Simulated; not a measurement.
## Sn31MoO32 (charge +1): single-point calculation (part 1 of 2)

The run: single-point calculation of Sn31MoO32 (defect cell, 64 atoms in the cell, total charge +1). Method and program: DFT PBE, scalar-relativistic, plane waves, PAW, spin-polarised.

The structure derives from an entry of the Crystallography Open Database.

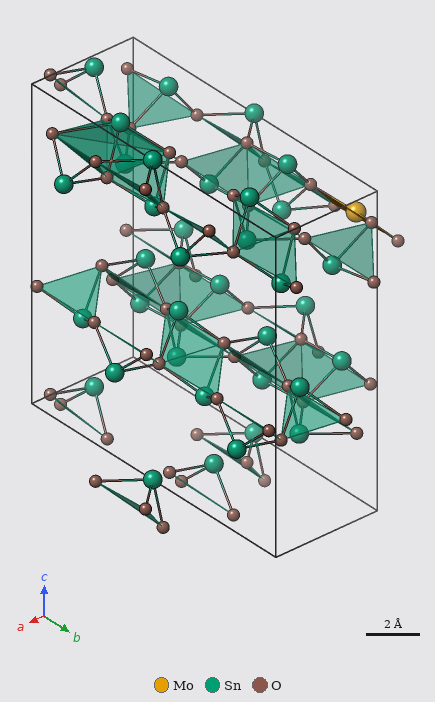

*The structure (polyhedral view of the cell of the calculation, seen slightly off an axis; polyhedra are completed across the faces of the cell).*

Input:
```yaml
crystal:
  lattice:
    - [-10.0, 0.0, 0.0]
    - [0.0, -11.44, 0.0]
    - [0.0, 5.72, 11.12]
  atoms:
    - { symbol: Mo, position: [0.0069864135, -0.0844569967, -0.1049960009], spin: 1.69 }
    - { symbol: Sn, position: [0.0030084949, 0.4967076296, 0.0020288085] }
    - { symbol: Sn, position: [0.759862354, 0.792274708, -0.0081282883] }
    - { symbol: Sn, position: [0.7633324245, 0.2647453143, -0.027497279] }
    - { symbol: Sn, position: [0.5174064579, 0.5456760797, 0.0038211779] }
    - { symbol: Sn, position: [0.4993739731, 0.0475064231, 0.0020439429] }
    - { symbol: Sn, position: [0.2264833219, 0.2384981396, -0.0060340743] }
    - { symbol: Sn, position: [0.2571400533, 0.7387309761, -0.0037265496] }
    - { symbol: Sn, position: [0.0055114689, 0.2083956591, 0.5003689573] }
    - { symbol: Sn, position: [0.0052753827, 0.7073105554, 0.5015491057] }
    - { symbol: Sn, position: [0.7440881969, -0.0079894915, 0.4916401768] }
    - { symbol: Sn, position: [0.7452045166, 0.4951805501, 0.4919073928] }
    - { symbol: Sn, position: [0.5003937333, 0.7566527295, 0.5027861131] }
    - { symbol: Sn, position: [0.5004667652, 0.2580553916, 0.504137179] }
    - { symbol: Sn, position: [0.2477783692, 0.4572493495, 0.4828413211] }
    - { symbol: Sn, position: [0.2481411518, -0.0424756536, 0.4844452452] }
    - { symbol: Sn, position: [0.7461418139, 0.1035436955, 0.2788961375] }
    - { symbol: Sn, position: [0.7488290151, 0.603958128, 0.2764927754] }
    - { symbol: Sn, position: [0.4952881659, 0.8852993274, 0.2575408569] }
    - { symbol: Sn, position: [0.4966843983, 0.384295191, 0.2573658334] }
    - { symbol: Sn, position: [0.2515421563, 0.6321219217, 0.2696247953] }
    - { symbol: Sn, position: [0.2523054102, 0.1320505123, 0.267637876] }
    - { symbol: Sn, position: [-0.0099633606, 0.3356690931, 0.2568305719] }
    - { symbol: Sn, position: [-0.0078770775, 0.8369382484, 0.259208565] }
    - { symbol: Sn, position: [0.746020787, 0.3955275828, 0.7698844156] }
    - { symbol: Sn, position: [0.7296457288, 0.9086301186, 0.7740695921] }
    - { symbol: Sn, position: [0.492843067, 0.1709924956, 0.7580354152] }
    - { symbol: Sn, position: [0.5008990211, 0.6729123786, 0.7629198294] }
    - { symbol: Sn, position: [0.2568179057, 0.9215278291, 0.7679831901] }
    - { symbol: Sn, position: [0.2581939011, 0.4180089804, 0.7797361109] }
    - { symbol: Sn, position: [0.0028278505, 0.6093721337, 0.7526270601] }
    - { symbol: Sn, position: [-0.0070449424, 0.1284761607, 0.7471501463] }
    - { symbol: O, position: [0.5757097452, 0.3746436297, 0.4145184163] }
    - { symbol: O, position: [0.5739112128, 0.8734202729, 0.4134699269] }
    - { symbol: O, position: [0.422214835, 0.0908876431, 0.3476457567] }
    - { symbol: O, position: [0.4225644764, 0.5903493153, 0.3466775228] }
    - { symbol: O, position: [0.1815651356, 0.763126096, 0.4490870208] }
    - { symbol: O, position: [0.1810938925, 0.2634379816, 0.4477638926] }
    - { symbol: O, position: [0.8142255728, 0.4445015036, 0.3115545441] }
    - { symbol: O, position: [0.8152066565, -0.0554523161, 0.3131551403] }
    - { symbol: O, position: [0.8120952829, 0.2294213791, 0.7896626563] }
    - { symbol: O, position: [0.8498306593, 0.7631045882, 0.8193827562], spin: 0.2 }
    - { symbol: O, position: [0.591389337, 0.1391781828, 0.8969105917] }
    - { symbol: O, position: [0.5981343137, 0.6591956907, 0.9099324068] }
    - { symbol: O, position: [0.4172420783, 0.8757291562, 0.8527618087] }
    - { symbol: O, position: [0.4294522268, 0.3761000992, 0.8543527467] }
    - { symbol: O, position: [0.1904932298, 0.5447858002, 0.9598991967] }
    - { symbol: O, position: [0.1626086312, 0.0432450526, 0.9464342721], spin: 0.06 }
    - { symbol: O, position: [0.9183814993, 0.2217374828, 0.3488762402] }
    - { symbol: O, position: [0.9186338075, 0.7250930356, 0.3521708149] }
    - { symbol: O, position: [0.6813952559, 0.1547550028, 0.4593247798] }
    - { symbol: O, position: [0.6813950872, 0.6550974132, 0.4577277641] }
    - { symbol: O, position: [0.3157972192, 0.8273093359, 0.3037093032] }
    - { symbol: O, position: [0.3169276894, 0.3273002596, 0.3032910082] }
    - { symbol: O, position: [0.0782810928, 0.5021569667, 0.4063867068] }
    - { symbol: O, position: [0.0784263505, 0.0037457876, 0.4095488492] }
    - { symbol: O, position: [0.6895136973, 0.4352502567, 0.9490366024] }
    - { symbol: O, position: [0.6774514616, 0.9417302533, 0.9535030417] }
    - { symbol: O, position: [0.3201947629, 0.1186011394, 0.819082191] }
    - { symbol: O, position: [0.3311780894, 0.6099008855, 0.8156705078] }
    - { symbol: O, position: [0.083622392, 0.7611895025, 0.9182074066], spin: 0.2 }
    - { symbol: O, position: [0.0705467822, 0.2905020026, 0.9069644584] }
    - { symbol: O, position: [0.9227342291, 0.5059537323, 0.8448941171] }
    - { symbol: O, position: [0.8943777078, 0.0403623438, 0.8484549359], spin: 0.2 }
magnetization:
  spin_polarized: true
total_charge: 1
basis:
  ecutwfc: 420
  fft_grid_basis: typed
kpoints:
  mp_grid: { grid: [1, 1, 1] }
hamiltonian:
  xc: pbe
  pseudopotentials: { kind: paw }
scf:
  occupations: { method: gaussian, width: 0.05 }
output:
  forces: true
  stress: false
  eigenvalues: true
  bader: true
  write_density: true
  volumetric_format: npy
  populations: true
```

Run on 8 threads of Arm Neoverse N1, 98 GiB of memory available, shared host.

Launch command:
```bash
dft run input.yaml --threads 8 --pin off --max-ram 16384MiB --backend cpu --events-out ev --progress --plain --runs-dir out
```

The program's output:
```
Engine: dft, aarch64-unknown-linux-gnu
Pseudopotentials: kind: paw
Pseudopotential: Mo, paw, valence charge 14, recommended cutoff 420 eV (normal), Mo.paw
Pseudopotential: Sn, paw, valence charge 14, recommended cutoff 420 eV (normal), Sn.paw
Pseudopotential: O, paw, valence charge 6, recommended cutoff 420 eV (normal), O.paw
Functional definition: PBE
  parameter kappa = 0.804
  parameter beta = 0.06672455060314922
  exchange = pbe_x(kappa = kappa, mu = beta*pi^2/3)
  correlation = pbe_c(beta = beta)
Crystal: 64 atoms, lattice volume = 1272.128 Å³
Basis set: ecut = 420 eV, 24819 PW (Γ), exchange–correlation on 144×160×180 points (8 copies of the dense FFT grid, shifted against one another)
Bands: 385, of which v1, the nominal top of the filled ones, is band 320 counted from 1 (319 counted from 0)
Symmetry: 1 space group operations
Space group: P1 (ITA 1), of the structure as read, at distance tolerance 1.1e-4 Å
Magnetic group: BNS 1.1 (UNI 1), of the structure as read, at distance tolerance 1.1e-4 Å
k-points: 1
Non-local potential: Mo, projectors of the file, l = 0: 3, l = 1: 2, l = 2: 2, l = 3: 1
Non-local potential: Sn, projectors of the file, l = 0: 2, l = 1: 2, l = 2: 2, l = 3: 2
Non-local potential: O, projectors of the file, l = 0: 2, l = 1: 2, l = 2: 1
PAW form: soft (Blöchl's): semilocal exchange-correlation on the pseudo side does not see the compensation charge
PAW one-centre angular grid: Mo, 590 points (default); XC on 64 Gauss nodes
PAW one-centre angular grid: Sn, 590 points (default); XC on 64 Gauss nodes
PAW one-centre angular grid: O, 110 points (default); XC on 64 Gauss nodes
Initial density: superposition of atomic densities (chi_scale 0.1, normalization cell, long waves kept (reshape's long-wave potential 0.26 eV rms))
Starting moments: Σ|m| = 2.35 μB on 5 of 64 sites
Initial wavefunctions: pseudopotential atomic-orbital guess
Functional: x = pbe(κ = 0.804, μ = 0.2195149727645171), c = pbe(β = 0.06672455060314922)
SCF iter   1: F=—  HF=-209875.744597 eV  |F-HF|=—  |Δ(HF+E_count)|=         —  Δρ=2.75e-2 (↑2.75e-2 ↓2.42e-2)  dr2=4.98e1  dr2_m=2.96e-1  M=0.999 μB ∫|m|=1.379 μB  β_m=0.30  ethr=3.10e-3  ⟨swp⟩=6.0  Hψ=2864  notcnv=0
Mixer restart at iter 1: flushing history
preconditioner: auto → Resta (q_TF=auto, 2.433 Å⁻¹)  ε∞=3.1  [insulator: Δε(μ)=0.191 eV  Ē_g=17.928 eV  σ=0.050 eV  W_gap=0.99  n_scr=306 (ndim 8)  ℏωp=26.2 eV  f_vac=0.015  D(μ)=0.63/eV (n_scr^D=0)  ε∞_Penn≈3.1]
spin=Collinear: Resta preconditioning applied to the charge; magnetization (m = ρ↑ − ρ↓) channel mixes plain (no charge-response kernel on spin).
SCF iter   2: F=—  HF=-209867.303819 eV  |F-HF|=—  |Δ(HF+E_count)|=    8.44e0  Δρ=1.64e-2 (↑1.64e-2 ↓1.55e-2)  dr2=1.49e1  dr2_m=1.65e-1  M=1.005 μB ∫|m|=1.321 μB  β_m=0.47  ethr=3.10e-3  ⟨swp⟩=4.0  Hψ=1542  notcnv=0  defer=120
SCF iter   3: F=—  HF=-209867.551676 eV  |F-HF|=—  |Δ(HF+E_count)|=   2.48e-1  Δρ=1.04e-2 (↑1.04e-2 ↓9.29e-3)  dr2=2.32e0  dr2_m=5.54e-1  M=3.000 μB ∫|m|=3.110 μB  β_m=0.60  ethr=2.33e-3  ⟨swp⟩=4.0  Hψ=1479  notcnv=0  defer=120
SCF iter   4: F=—  HF=-209869.000505 eV  |F-HF|=—  |Δ(HF+E_count)|=    1.45e0  Δρ=4.95e-3 (↑4.95e-3 ↓4.58e-3)  dr2=5.95e-1  dr2_m=1.15e-1  M=3.000 μB ∫|m|=3.176 μB  β_m=0.78  ethr=3.63e-4  ⟨swp⟩=2.5  Hψ=1477  notcnv=0  defer=121
SCF iter   5: F=—  HF=-209869.305314 eV  |F-HF|=—  |Δ(HF+E_count)|=   3.05e-1  Δρ=3.64e-3 (↑3.60e-3 ↓3.64e-3)  dr2=6.53e-1  dr2_m=5.74e-4  M=3.000 μB ∫|m|=3.248 μB  β_m=0.64  ethr=9.31e-5  ⟨swp⟩=3.0  Hψ=1482  notcnv=0  defer=121
SCF iter   6: F=—  HF=-209869.189913 eV  |F-HF|=—  |Δ(HF+E_count)|=   1.15e-1  Δρ=6.34e-4 (↑6.34e-4 ↓6.19e-4)  dr2=2.12e-2  dr2_m=1.91e-4  M=3.000 μB ∫|m|=3.245 μB  β_m=0.70  ethr=9.31e-5  ⟨swp⟩=2.0  Hψ=1091  notcnv=0  defer=121
SCF iter   7: F=—  HF=-209869.196313 eV  |F-HF|=—  |Δ(HF+E_count)|=   6.40e-3  Δρ=3.26e-4 (↑3.26e-4 ↓3.17e-4)  dr2=4.75e-3  dr2_m=7.39e-5  M=3.000 μB ∫|m|=3.249 μB  β_m=0.68  ethr=3.31e-6  ⟨swp⟩=2.0  Hψ=1464  notcnv=0  defer=121
SCF iter   8: F=—  HF=-209869.199486 eV  |F-HF|=—  |Δ(HF+E_count)|=   3.17e-3  Δρ=1.57e-4 (↑1.53e-4 ↓1.57e-4)  dr2=1.16e-3  dr2_m=3.33e-5  M=3.000 μB ∫|m|=3.250 μB  β_m=0.66  ethr=7.43e-7  ⟨swp⟩=2.0  Hψ=1407  notcnv=0  defer=121
SCF iter   9: F=—  HF=-209869.199897 eV  |F-HF|=—  |Δ(HF+E_count)|=   4.11e-4  Δρ=7.07e-5 (↑7.07e-5 ↓6.49e-5)  dr2=1.99e-4  dr2_m=8.10e-6  M=3.000 μB ∫|m|=3.249 μB  β_m=0.70  ethr=1.81e-7  ⟨swp⟩=2.0  Hψ=1405  notcnv=0  defer=121
SCF iter  10: F=—  HF=-209869.199996 eV  |F-HF|=—  |Δ(HF+E_count)|=   9.85e-5  Δρ=2.83e-5 (↑2.83e-5 ↓2.74e-5)  dr2=3.74e-5  dr2_m=9.97e-7  M=3.000 μB ∫|m|=3.249 μB  β_m=0.69  ethr=3.11e-8  ⟨swp⟩=2.0  Hψ=1407  notcnv=0  defer=121
SCF iter  11: F=—  HF=-209869.200017 eV  |F-HF|=—  |Δ(HF+E_count)|=   2.18e-5  Δρ=1.67e-5 (↑1.67e-5 ↓1.64e-5)  dr2=1.39e-5  dr2_m=6.63e-8  M=3.000 μB ∫|m|=3.249 μB  β_m=0.63  ethr=5.85e-9  ⟨swp⟩=2.0  Hψ=1249  notcnv=0  defer=121
SCF iter  12: F=—  HF=-209869.200022 eV  |F-HF|=—  |Δ(HF+E_count)|=   4.15e-6  Δρ=5.03e-6 (↑5.03e-6 ↓4.85e-6)  dr2=1.52e-6  dr2_m=2.26e-8  M=3.000 μB ∫|m|=3.249 μB  β_m=0.69  ethr=2.17e-9  ⟨swp⟩=2.0  Hψ=1044  notcnv=0  defer=121
SCF iter  13: F=—  HF=-209869.200024 eV  |F-HF|=—  |Δ(HF+E_count)|=   2.30e-6  Δρ=2.56e-6 (↑2.51e-6 ↓2.56e-6)  dr2=4.10e-7  dr2_m=5.72e-9  M=3.000 μB ∫|m|=3.249 μB  β_m=0.78  ethr=2.39e-10  ⟨swp⟩=2.0  Hψ=1409  notcnv=0  defer=121
SCF iter  14: F=—  HF=-209869.200025 eV  |F-HF|=—  |Δ(HF+E_count)|=   6.42e-7  Δρ=1.94e-6 (↑1.94e-6 ↓1.93e-6)  dr2=1.96e-7  dr2_m=4.61e-10  M=3.000 μB ∫|m|=3.249 μB  β_m=0.65  ethr=6.41e-11  ⟨swp⟩=2.5  Hψ=1407  notcnv=0  defer=121
SCF iter  15: F=—  HF=-209869.200025 eV  |F-HF|=—  |Δ(HF+E_count)|=   9.37e-9  Δρ=6.31e-7 (↑6.31e-7 ↓6.27e-7)  dr2=2.16e-8  dr2_m=2.43e-10  M=3.000 μB ∫|m|=3.249 μB  β_m=0.78  ethr=3.07e-11  ⟨swp⟩=2.0  Hψ=1087  notcnv=0  defer=121
SCF iter  16: F=-209869.200025 eV  HF=-209869.200025 eV  |F-HF|=7.33e-9  |Δ(HF+E_count)|=   3.37e-8  Δρ=5.63e-7 (↑5.63e-7 ↓5.47e-7)  dr2=1.46e-8  dr2_m=6.00e-11  M=3.000 μB ∫|m|=3.249 μB  ethr=3.38e-12  ⟨swp⟩=9.0  Hψ=4192  notcnv=0
SCF 1 converged in 16 iterations: F = -209869.200025 eV  dr2 = 1.46e-8
  greatest PAW one-centre occupation: 0.999 electrons in one spin orbital (limit 2), on the Mo atom at site 0 (counted from 0), in its partial waves of l = 0
```

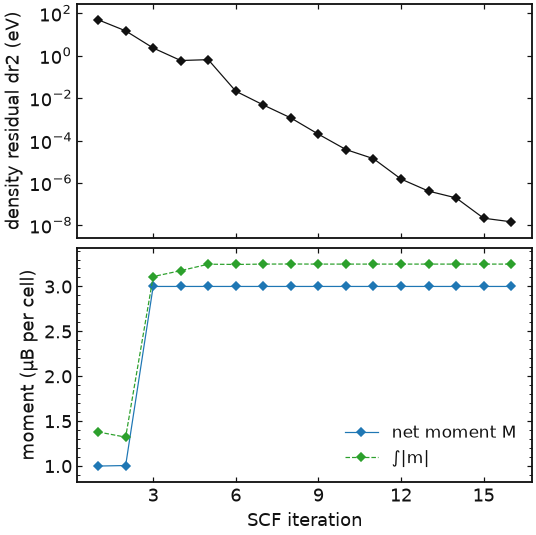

*Convergence of the self-consistent field: density residual dr2 and magnetic moment against the SCF iteration.*

The residual falls almost steadily, with no more than small rises. The net moment goes from 1.0 to 3.0 μB per cell.

```
SCF converged after 16 iterations
Magnetization: 3.0000 μB (321.0000 up, 318.0000 down)
Absolute magnetization: 3.2601 μB (∫|ρ↑−ρ↓|, with the PAW one-centre terms)
Spin contamination: 0.0313 ħ² per cell (⟨S²⟩ above its minimum at these occupations)
Per-site moments (μB) at R_I (Å): [(1.3676599758495713, 0.8362832897123775), (0.0007152765976447575, 0.8613451816833914), (0.004458999124290859, 0.8804886651245979), (0.0008909513558119284, 0.8915387250363148), (9.214970725918838e-5, 0.8489423591758171), (0.00022358184236622377, 0.8585484920169117), (0.001599112145798576, 0.8785455943254883), (-0.00010115579102716155, 0.8513190959896152), (-0.0005042319845731573, 0.8544920707589375), (0.0003860641189083581, 0.8582708816635753), (3.867739565144327e-5, 0.872988973908384), (0.00022454001860630385, 0.8740753339229684), (0.0022501986843853354, 0.8597950496269723), (0.0003747692807372208, 0.8631259059790247), (0.00034742658123272814, 0.875069198718022), (0.002267982407858092, 0.8740856391197487), (7.004715375924243e-5, 0.8729257231234507), (2.2788018512649942e-5, 0.8750041790091608), (-1.3726751706751406e-5, 0.8598926724515464), (0.00037312162926719295, 0.8582331245086999), (0.0005663169342383989, 0.8753244034633312), (0.0007510480140210374, 0.8789897153226752), (0.001422624327846859, 0.8583496549025221), (0.00013292626742322024, 0.8594231769524421), (0.00019721475152596445, 0.8764457747018791), (-0.00011047654249676079, 0.8815904789600386), (0.0003602631438658304, 0.8594766525197134), (0.00013999769795702081, 0.8524175747957963), (0.021380335927658263, 0.873114168730085), (0.0002851516941901824, 0.8694541536062826), (0.001659886658559235, 0.8867584160646802), (0.0002665649860177102, 0.8579205446746745), (0.0020149851055659444, 0.8740753339229684), (0.0014542169379415586, 0.872988973908384), (0.0010276010079020622, 0.8789897153226752), (0.0023722050875566144, 0.8753244034633312), (0.0018300191763321503, 0.8582708816635753), (0.0013342818285787806, 0.8544920707589375), (0.0005340297135440249, 0.8583496549025221), (-0.0006288838849856606, 0.8594231769524421), (0.0001158419004392511, 0.8579205446746745), (0.015720025210683133, 0.9025734111262977), (0.0008547980736552989, 0.8915387250363148), (0.008517706585017942, 0.8804886651245979), (0.01775686567946832, 0.873114168730085), (0.0010458209816997324, 0.8694541536062826), (9.91885574536761e-5, 0.8613451816833914), (0.02104937027494419, 0.8362832897123775), (7.466271474959074e-5, 0.8729257231234507), (0.0013163118167174618, 0.8750041790091608), (0.00013035712153129073, 0.8631259059790247), (0.0037194773534401492, 0.8597950496269723), (0.00414997766743496, 0.8598926724515464), (-0.0001645510284607301, 0.8582331245086999), (0.0021018635928616385, 0.875069198718022), (0.0020048496033900037, 0.8740856391197487), (0.0015745756343011486, 0.8489423591758171), (0.014280022097538331, 0.8585484920169117), (0.026900028397768404, 0.8594766525197134), (0.0015167781954136665, 0.8524175747957963), (0.04472326580813961, 0.8512194558325014), (0.0016678057468631803, 0.8809851858542355), (0.004253426739255721, 0.8764457747018791), (0.02793586624823098, 0.8658866550771951)]
Free energy (F): -209869.200025 eV
Harris-Foulkes:  -209869.200025 eV  (|F-HF|=7.33e-9)
Internal energy: -209869.200025 eV  (E = F + TS)
E sigma→0 (E₀):  -209869.200025 eV
Entropy (-TS):   -0.000000 eV (-0.000 meV/atom)
Fermi energy:    7.575407 eV
--- Per-component energies (eV) ---
  E_band       = -4115.686017
  E_kinetic    = 11783.185616
  E_local      = -49526.664244  (includes V_loc(G=0)·N_el)
  E_nonlocal   = 685.148829
  E_hartree    = 25702.992466
  E_xc         = -14384.656445
  E_vxc        = -6188.425148  (∫ρ·V_xc dr)
  E_paw        = -136471.989618  (= ΣΔE_a)
  E_vpaw       = -12274.993429  (= ΣTr[D̂ρ^β])
  E_aug_tail   = 0.077184  (compensation charges beyond the density's cutoff)
  E_ewald      = -47657.293813
  E_smearing   = -0.000000  (= −TS)
  E_closure    = 0.000000  (closes the sum)
  E_deformation_potential = 13.584860  (in the stress; not in F)
  Σ components = -209869.200025   (vs F -209869.200025, Δ=0.00e0)
```

Time and hardware: the run behind this (64 atoms in its input) needed 3 min of wall time on 8 threads of Arm Neoverse N1. The machine was shared with other jobs. The program was a development build.
